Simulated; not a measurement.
# Cs2ScTlBr6: normal modes

Aim: for Cs2ScTlBr6, compute the harmonic modes.

Method: DFT PBEsol, scalar-relativistic, plane waves, PAW.

3 further runs of the same task are left out: 1 that didn't finish, 2 set aside as unsound or not needed.

## Step 1: The structure to begin with

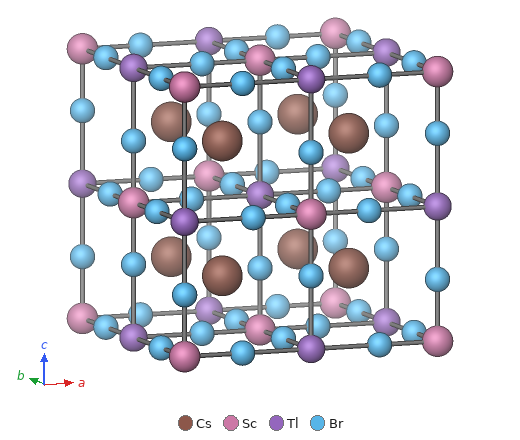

Start, viewed slightly off an axis; caesium brown, scandium pink, thallium purple, bromine blue. Atoms on the faces are drawn again on the opposite ones. The cell drawn here is the conventional one.

Coordinates:

```cif
data_structure
_symmetry_space_group_name_H-M 'Fm-3m'
_symmetry_Int_Tables_number 225
_cell_length_a 11.4525
_cell_length_b 11.4525
_cell_length_c 11.4525
_cell_angle_alpha 90.000
_cell_angle_beta 90.000
_cell_angle_gamma 90.000
_cell_volume 1502.10
loop_
_atom_site_label
_atom_site_type_symbol
_atom_site_symmetry_multiplicity
_atom_site_Wyckoff_symbol
_atom_site_fract_x
_atom_site_fract_y
_atom_site_fract_z
_atom_site_occupancy
Cs1 Cs 8 c 0.25000 0.25000 0.75000 1
Sc1 Sc 4 a 0.00000 0.00000 0.00000 1
Tl1 Tl 4 b 0.50000 0.00000 0.00000 1
Br1 Br 24 e 0.22907 0.00000 0.00000 1
```

It goes back to an entry of the Materials Project, which need not be the stable form.

This cell was relaxed beforehand with the same method: volume 37.55 Å³/atom, gap on the mesh 2.82 eV.

## Step 2: Zero of energy

The reference gives a free energy of -41013.4490 eV, pressure 0.00 GPa, largest force 0.002 eV/Å and gap on the mesh 2.82 eV. It was computed beforehand with the settings of the runs below.

## Step 3: Harmonic modes of this cell

The input, input.yaml:

```yaml
crystal:
  lattice:
    - [0.0, 5.7262418863, 5.7262418863]
    - [5.7262418863, 0.0, 5.7262418863]
    - [5.7262418863, 5.7262418863, 0.0]
  atoms:
    - { symbol: Cs, position: [0.75, 0.75, 0.75] }
    - { symbol: Cs, position: [0.25, 0.25, 0.25] }
    - { symbol: Sc, position: [0.0, 0.0, 0.0] }
    - { symbol: Tl, position: [0.5, 0.5, 0.5] }
    - { symbol: Br, position: [0.7709327148, 0.2290672852, 0.2290672852] }
    - { symbol: Br, position: [0.2290672852, 0.2290672852, 0.7709327148] }
    - { symbol: Br, position: [0.2290672852, 0.7709327148, 0.7709327148] }
    - { symbol: Br, position: [0.2290672852, 0.7709327148, 0.2290672852] }
    - { symbol: Br, position: [0.7709327148, 0.2290672852, 0.7709327148] }
    - { symbol: Br, position: [0.7709327148, 0.7709327148, 0.2290672852] }
basis:
  ecutwfc: 420
kpoints:
  mp_grid: { grid: [4, 4, 4] }
hamiltonian:
  xc: pbesol
scf:
  occupations: { method: gaussian, width: 0.05 }
output:
  eigenvalues: true
phonons:
  method: fd
  supercell: [1, 1, 1]
  amplitude: 0.02
  eigenvectors: true
  dielectric: false
```

The run is started by

```
dft run input.yaml --threads 2 --pin off --max-ram 5120MiB --backend cpu --events-out ev --progress --plain --runs-dir out
```

What it wrote:

```text
Warning: RAYON_NUM_THREADS=2 ignored (pool sized by the plan → 2); use --threads N
Engine: dft, aarch64-unknown-linux-gnu
Pseudopotentials: kind: paw
Pseudopotential: Cs, paw, valence charge 9, recommended cutoff 420 eV (normal), Cs.paw
Pseudopotential: Sc, paw, valence charge 11, recommended cutoff 420 eV (normal), Sc.paw
Pseudopotential: Tl, paw, valence charge 13, recommended cutoff 420 eV (normal), Tl.paw
Pseudopotential: Br, paw, valence charge 7, recommended cutoff 420 eV (normal), Br.paw
Functional definition: PBEsol
  exchange = pbesol_x
  correlation = pbesol_c
Crystal: 10 atoms, lattice volume = 375.525 Å³
Basis set: ecut = 420 eV, 7391 PW (Γ), exchange–correlation on 120×120×120 points (8 copies of the dense FFT grid, shifted against one another)
Bands: 52, of which v1, the nominal top of the filled ones, is band 42 counted from 1 (41 counted from 0)
Symmetry: 48 space group operations
k-points: 8 of 64
Non-local potential: Cs, projectors of the file, l = 0: 3, l = 1: 2, l = 2: 2, l = 3: 2
Non-local potential: Sc, projectors of the file, l = 0: 3, l = 1: 2, l = 2: 3, l = 3: 1
Non-local potential: Tl, projectors of the file, l = 0: 2, l = 1: 2, l = 2: 2, l = 3: 1
Non-local potential: Br, projectors of the file, l = 0: 2, l = 1: 2, l = 2: 2
PAW form: soft (Blöchl's): semilocal exchange-correlation on the pseudo side does not see the compensation charge
PAW frozen core: Cs, regenerated for the run's functional, and the local potential with it (the file was generated under x = pbe(κ = 0.804, μ = 0.2195149727645171), c = pbe(β = 0.06672455060314922))
PAW frozen core: Sc, regenerated for the run's functional, and the local potential with it (the file was generated under x = pbe(κ = 0.804, μ = 0.2195149727645171), c = pbe(β = 0.06672455060314922))
PAW frozen core: Tl, regenerated for the run's functional, and the local potential with it (the file was generated under x = pbe(κ = 0.804, μ = 0.2195149727645171), c = pbe(β = 0.06672455060314922))
PAW frozen core: Br, regenerated for the run's functional, and the local potential with it (the file was generated under x = pbe(κ = 0.804, μ = 0.2195149727645171), c = pbe(β = 0.06672455060314922))
PAW one-centre angular grid: Cs, 194 points (default); XC on 64 Gauss nodes
PAW one-centre angular grid: Sc, 590 points (default); XC on 64 Gauss nodes
PAW one-centre angular grid: Tl, 590 points (default); XC on 64 Gauss nodes
PAW one-centre angular grid: Br, 110 points (default); XC on 64 Gauss nodes
Initial density: superposition of atomic densities (neutral atoms: chi_scale 0, normalization atom), corrected by the library's trained network
Initial wavefunctions: pseudopotential atomic-orbital guess
Functional: x = pbesol(κ = 0.804, μ = 0.12345679012345678), c = pbesol(β = 0.046)
SCF iter   1: F=—  HF=-41013.448730 eV  |F-HF|=—  |Δ(HF+E_count)|=         —  Δρ=1.78e-3  dr2=1.76e-2  ethr=1.77e-3  ⟨swp⟩=11.4  Hψ=2186  notcnv=0  defer=2
preconditioner: auto → Resta (q_TF=auto, 2.126 Å⁻¹)  ε∞=3.6  [insulator: Δε(μ)=2.829 eV  Ē_g=10.100 eV  σ=0.050 eV  W_gap=1.00  n_scr=58 (ndim 8)  ℏωp=16.3 eV  f_vac=0.041  D(μ)=0.00/eV (n_scr^D=0)  ε∞_Penn≈3.6]
SCF iter   2: F=—  HF=-41013.449566 eV  |F-HF|=—  |Δ(HF+E_count)|=   8.36e-4  Δρ=9.53e-4  dr2=5.38e-3  ethr=2.10e-5  ⟨swp⟩=2.0  Hψ=669  notcnv=0  defer=14
SCF iter   3: F=—  HF=-41013.449465 eV  |F-HF|=—  |Δ(HF+E_count)|=   1.02e-4  Δρ=5.22e-4  dr2=2.71e-3  ethr=6.40e-6  ⟨swp⟩=2.2  Hψ=683  notcnv=0  defer=14
SCF iter   4: F=—  HF=-41013.449015 eV  |F-HF|=—  |Δ(HF+E_count)|=   4.50e-4  Δρ=1.37e-4  dr2=1.04e-4  ethr=3.23e-6  ⟨swp⟩=2.1  Hψ=755  notcnv=0  defer=14
SCF iter   5: F=—  HF=-41013.449042 eV  |F-HF|=—  |Δ(HF+E_count)|=   2.73e-5  Δρ=3.35e-5  dr2=7.85e-6  ethr=1.23e-7  ⟨swp⟩=2.1  Hψ=620  notcnv=0  defer=14
SCF iter   6: F=—  HF=-41013.449051 eV  |F-HF|=—  |Δ(HF+E_count)|=   8.71e-6  Δρ=1.21e-5  dr2=7.94e-7  ethr=9.34e-9  ⟨swp⟩=2.1  Hψ=722  notcnv=0  defer=14
SCF iter   7: F=—  HF=-41013.448969 eV  |F-HF|=—  |Δ(HF+E_count)|=   8.18e-5  Δρ=2.83e-6  dr2=5.86e-8  ethr=9.45e-10  ⟨swp⟩=2.1  Hψ=601  notcnv=0  defer=25
SCF iter   8: F=—  HF=-41013.448969 eV  |F-HF|=—  |Δ(HF+E_count)|=   4.53e-8  Δρ=8.64e-7  dr2=4.92e-9  ethr=6.97e-11  ⟨swp⟩=2.0  Hψ=618  notcnv=0  defer=25
SCF iter   9: F=-41013.448969 eV  HF=-41013.448969 eV  |F-HF|=2.04e-10  |Δ(HF+E_count)|=   4.26e-9  Δρ=2.29e-7  dr2=2.23e-10  ethr=1.19e-12  ⟨swp⟩=14.4  Hψ=1996  notcnv=0
SCF 1 converged in 9 iterations: F = -41013.448969 eV  dr2 = 2.23e-10
Symmetry: 8 space group operations
k-points: 13 of 64 (time reversal used)
Initial density: handed on by an earlier stage of this run
Initial wavefunctions: those handed on with the density
iter 1 solved again at ethr=1.69e-6 eV; its pass at ethr=3.10e-3 eV (dr2=1.42e-3 eV) is discarded
[... 1 line left out ...]
preconditioner: auto → Resta (q_TF=auto, 2.126 Å⁻¹)  ε∞=3.6  [insulator: Δε(μ)=2.818 eV  Ē_g=10.107 eV  σ=0.050 eV  W_gap=1.00  n_scr=58 (ndim 8)  ℏωp=16.3 eV  f_vac=0.039  D(μ)=0.00/eV (n_scr^D=0)  ε∞_Penn≈3.6]
[... 7 lines left out ...]
SCF 2 converged in 8 iterations: F = -41013.447441 eV  dr2 = 7.77e-11
[... 2 lines left out ...]
preconditioner: auto → Resta (q_TF=auto, 2.126 Å⁻¹)  ε∞=3.6  [insulator: Δε(μ)=2.818 eV  Ē_g=10.108 eV  σ=0.050 eV  W_gap=1.00  n_scr=58 (ndim 8)  ℏωp=16.3 eV  f_vac=0.039  D(μ)=0.00/eV (n_scr^D=0)  ε∞_Penn≈3.6]
[... 7 lines left out ...]
SCF 3 converged in 8 iterations: F = -41013.448470 eV  dr2 = 2.53e-11
Symmetry: 4 space group operations
k-points: 18 of 64 (time reversal used)
[... 2 lines left out ...]
preconditioner: auto → Resta (q_TF=auto, 2.126 Å⁻¹)  ε∞=3.6  [insulator: Δε(μ)=2.817 eV  Ē_g=10.108 eV  σ=0.050 eV  W_gap=1.00  n_scr=58 (ndim 8)  ℏωp=16.3 eV  f_vac=0.039  D(μ)=0.00/eV (n_scr^D=0)  ε∞_Penn≈3.6]
[... 7 lines left out ...]
SCF 4 converged in 8 iterations: F = -41013.448939 eV  dr2 = 8.64e-11
Symmetry: 2 space group operations
k-points: 24 of 64 (time reversal used)
[... 2 lines left out ...]
preconditioner: auto → Resta (q_TF=auto, 2.126 Å⁻¹)  ε∞=3.6  [insulator: Δε(μ)=2.806 eV  Ē_g=10.106 eV  σ=0.050 eV  W_gap=1.00  n_scr=58 (ndim 8)  ℏωp=16.3 eV  f_vac=0.039  D(μ)=0.00/eV (n_scr^D=0)  ε∞_Penn≈3.6]
[... 3 lines left out ...]
SCF iter   5: F=—  HF=-41013.448479 eV  |F-HF|=—  |Δ(HF+E_count)|=   1.26e-7  Δρ=2.27e-6  dr2=4.21e-8  ethr=7.11e-10  ⟨swp⟩=2.1  Hψ=1601  notcnv=0  defer=92
SCF iter   6: F=—  HF=-41013.448479 eV  |F-HF|=—  |Δ(HF+E_count)|=   2.89e-8  Δρ=6.52e-7  dr2=2.82e-9  ethr=5.01e-11  ⟨swp⟩=2.0  Hψ=1881  notcnv=0  defer=92
SCF iter   7: F=—  HF=-41013.448479 eV  |F-HF|=—  |Δ(HF+E_count)|=   1.80e-9  Δρ=1.92e-7  dr2=2.10e-10  ethr=3.35e-12  ⟨swp⟩=2.0  Hψ=2131  notcnv=0  defer=92
SCF iter   8: F=-41013.448479 eV  HF=-41013.448479 eV  |F-HF|=2.91e-11  |Δ(HF+E_count)|=  2.55e-10  Δρ=5.17e-8  dr2=1.81e-11  ethr=1.00e-12  ⟨swp⟩=4.5  Hψ=4281  notcnv=0
SCF 5 converged in 8 iterations: F = -41013.448479 eV  dr2 = 1.81e-11
iter 1 solved again at ethr=2.22e-9 eV; its pass at ethr=3.10e-3 eV (dr2=1.86e-6 eV) is discarded
SCF iter   1: F=—  HF=-41013.448507 eV  |F-HF|=—  |Δ(HF+E_count)|=         —  Δρ=1.07e-5  dr2=1.99e-7  ethr=2.22e-9  ⟨swp⟩=4.0  Hψ=5737  notcnv=0  defer=93
preconditioner: auto → Resta (q_TF=auto, 2.126 Å⁻¹)  ε∞=3.6  [insulator: Δε(μ)=2.824 eV  Ē_g=10.112 eV  σ=0.050 eV  W_gap=1.00  n_scr=58 (ndim 8)  ℏωp=16.3 eV  f_vac=0.039  D(μ)=0.00/eV (n_scr^D=0)  ε∞_Penn≈3.6]
SCF iter   2: F=—  HF=-41013.448509 eV  |F-HF|=—  |Δ(HF+E_count)|=   1.89e-6  Δρ=5.64e-6  dr2=5.68e-8  ethr=2.37e-10  ⟨swp⟩=2.0  Hψ=1682  notcnv=0  defer=93
SCF iter   3: F=—  HF=-41013.448509 eV  |F-HF|=—  |Δ(HF+E_count)|=   3.57e-9  Δρ=1.14e-6  dr2=1.04e-8  ethr=6.76e-11  ⟨swp⟩=2.0  Hψ=1893  notcnv=0  defer=93
SCF iter   4: F=—  HF=-41013.448509 eV  |F-HF|=—  |Δ(HF+E_count)|=   1.48e-9  Δρ=3.49e-7  dr2=7.45e-10  ethr=1.24e-11  ⟨swp⟩=2.0  Hψ=2131  notcnv=0  defer=93
SCF iter   5: F=-41013.448509 eV  HF=-41013.448509 eV  |F-HF|=2.91e-11  |Δ(HF+E_count)|=  1.67e-10  Δρ=9.16e-8  dr2=6.58e-11  ethr=1.00e-12  ⟨swp⟩=3.9  Hψ=5216  notcnv=0
SCF 6 converged in 5 iterations: F = -41013.448509 eV  dr2 = 6.58e-11
SCF converged after 9 iterations
Free energy (F): -41013.448969 eV
Harris-Foulkes:  -41013.448969 eV  (|F-HF|=2.04e-10)
Internal energy: -41013.448969 eV  (E = F + TS)
E sigma→0 (E₀):  -41013.448969 eV
Fermi energy:    4.290109 eV
--- Per-component energies (eV) ---
  E_band       = -513.607081
  E_kinetic    = 1679.864005
  E_local      = -4648.182321  (includes V_loc(G=0)·N_el)
  E_nonlocal   = 886.963987
  E_hartree    = 1607.673271
  E_xc         = -2250.280409
  E_vxc        = -1150.167260  (∫ρ·V_xc dr)
  E_paw        = -34130.076171  (= ΣΔE_a)
  E_vpaw       = -497.431880  (= ΣTr[D̂ρ^β])
  E_aug_tail   = 0.000041  (compensation charges beyond the density's cutoff)
  E_ewald      = -4160.420605
  E_core_change = 1.009232  (= ΣΔE_core)
  E_smearing   = -0.000000  (= −TS)
  E_closure    = 0.000000  (closes the sum)
  Σ components = -41013.448969   (vs F -41013.448969, Δ=0.00e0)
--- Forces (eV/Å), atoms counted from 1 ---
  atom   1  Cs     0.00000000     0.00000000     0.00000000
  atom   2  Cs     0.00000000     0.00000000    -0.00000000
  atom   3  Sc    -0.00000000    -0.00000000     0.00000000
  atom   4  Tl     0.00000000     0.00000000     0.00000000
  atom   5  Br    -0.00164775    -0.00000000    -0.00000000
  atom   6  Br    -0.00000000     0.00000000    -0.00164775
  atom   7  Br     0.00164775     0.00000000    -0.00000000
  atom   8  Br     0.00000000    -0.00164775     0.00000000
  atom   9  Br    -0.00000000     0.00164775    -0.00000000
  atom  10  Br     0.00000000     0.00000000     0.00164775
  max |Σ_I F_I| component: 7.23e-18 eV/Å
--- Band table (eV; the first three rows and the last of 8) ---
  k-point 0: bands = ["-45.9430", "-24.6557", "-24.6557", "-24.6557", "-17.4644", "-17.4600", "-10.9289", "-10.5296", "-10.5296", "-10.5296", "-10.4906", "-10.4906", "-6.6299", "-6.6299", "-6.6136", "-6.6136", "-6.6136", "-4.3046", "-4.3046", "-4.3046", "-4.2524", "-4.2524", "-4.2524", "-2.3685", "0.1455", "0.1455", "0.1455", "0.5982", "0.5982", "0.5982", "0.8794", "0.8794", "1.5821", "1.7169", "1.7169", "1.7169", "1.9898", "1.9898", "1.9898", "2.3546", "2.3546", "2.3546", "5.7798", "5.7798", "5.7798", "6.9503", "7.1758", "7.1758", "7.1758", "7.4681", "7.4681", "7.9056"]
  k-point 1: bands = ["-45.9430", "-24.6557", "-24.6557", "-24.6557", "-17.4636", "-17.4605", "-10.8997", "-10.5697", "-10.5287", "-10.5287", "-10.4924", "-10.4924", "-6.6307", "-6.6307", "-6.6134", "-6.6134", "-6.6132", "-4.2901", "-4.2901", "-4.2716", "-4.2526", "-4.2526", "-4.2358", "-2.2014", "-0.2465", "0.2152", "0.2152", "0.5607", "0.6402", "0.6402", "0.8280", "0.8280", "1.1963", "1.6002", "1.6002", "1.7766", "2.0051", "2.0051", "2.2198", "2.2198", "2.2783", "2.5209", "5.7554", "5.8294", "5.8294", "6.7052", "6.7052", "7.0985", "7.6281", "8.2220", "8.2220", "8.2973"]
  k-point 2: bands = ["-45.9430", "-24.6557", "-24.6557", "-24.6557", "-17.4620", "-17.4620", "-10.8614", "-10.6189", "-10.5277", "-10.5277", "-10.4944", "-10.4944", "-6.6314", "-6.6314", "-6.6132", "-6.6132", "-6.6129", "-4.2674", "-4.2674", "-4.2607", "-4.2607", "-4.2306", "-4.2259", "-1.9783", "-0.6383", "0.3051", "0.3051", "0.5506", "0.7169", "0.7169", "0.7321", "0.7321", "0.9208", "1.4766", "1.4766", "1.8623", "2.0288", "2.0288", "2.0843", "2.0843", "2.1763", "2.8810", "5.6992", "5.8536", "5.8536", "6.5213", "6.5213", "7.2899", "8.3199", "8.4189", "8.7413", "8.7413"]
  k-point 7: bands = ["-45.9430", "-24.6557", "-24.6557", "-24.6557", "-17.4619", "-17.4619", "-10.8585", "-10.6003", "-10.5346", "-10.5346", "-10.5094", "-10.4918", "-6.6421", "-6.6310", "-6.6130", "-6.6130", "-6.6130", "-4.2539", "-4.2508", "-4.2508", "-4.2484", "-4.2299", "-4.2261", "-1.9817", "-0.3773", "0.3536", "0.3536", "0.5392", "0.5392", "0.5572", "0.7378", "0.8098", "1.4137", "1.4137", "1.5975", "1.6065", "1.6371", "1.6371", "1.8975", "2.1438", "2.1438", "2.5873", "5.8665", "5.8665", "6.0262", "6.5879", "7.6764", "8.1088", "8.1088", "8.5987", "9.0629", "9.0629"]
--- Phonons: 5 displaced members + reference (amplitude 0.02 Å, Σ member SCF iterations 37) ---
  symmetry images taken by strict's conditions (phonons.symmetry_images: auto; settled by no image being taken that strict refuses)
  ASR residual: 6.345e-3 → 0.000e0 eV/Å²; symmetrization residual: 2.366e-3 eV/Å²
  largest component of a force at the reference: 1.6e-3 eV/Å
  ASR residual per site (eV/Å²): 4.79e-5 4.79e-5 6.35e-3 1.37e-3 2.94e-3 2.94e-3 2.94e-3 2.94e-3 2.94e-3 2.94e-3
  Γ frequencies (cm⁻¹): -27.40 -27.40 -27.40 0.00 0.00 0.00 15.70 15.70 15.70 19.69 19.69 19.69 37.43 37.43 37.43 46.79 46.79 46.79 74.84 74.84 74.84 111.31 111.31 111.31 138.58 138.58 180.25 231.58 231.58 231.58
  density of states and harmonic sums: on the 10×10×10 q-mesh, interpolated from the force constants of a 1×1×1 supercell (no non-analytic term)
  largest difference from the sums on the solved wave vectors: F 9.43e-1 eV, S 1.20e-3 and C_V 2.58e-4 eV/K
  zero-point energy: 0.132112 eV/cell   skipped modes (ω ≤ 0): 146, of them read as no rigid motion or as one in doubt: 143 (3.006e0 modes/cell left out, lowest -29.18 cm⁻¹)   left out of the sums: 1.00e-1 of the cell's modes: C_V's classical limit lies that fraction below 3 k_B per atom; for a crystal, a wire or a layer, F and S can be off by more, and a phonons.interpolated_qmesh denser along its periods is the remedy for the sampling
```

Run time: 79 s. Hardware: 2 threads of Arm Neoverse V1, shared host; peak memory 0.88 GiB.

The modes, lowest first (cm⁻¹, without the LO–TO term): 1: 27i, 2: 27i, 3: 27i, 4: 0, 5: 0, 6: 0, 7: 16, 8: 16, 9: 16, 10: 20, 11: 20, 12: 20, 13: 37, 14: 37, 15: 37, 16: 47, 17: 47, 18: 47, 19: 75, 20: 75, 21: 75, 22: 111, 23: 111, 24: 111, 25: 139, 26: 139, 27: 180, 28: 232, 29: 232, 30: 232. Three modes near zero are the rigid translations.

## Step 4: Results

| quantity | value |
| --- | --- |
| modes | 30 from 27i to 232 cm⁻¹ |

In words: 3 modes are unstable at this geometry, the strongest at 27i cm⁻¹. These runs have no spin-orbit coupling; with Tl it would split and shift bands.
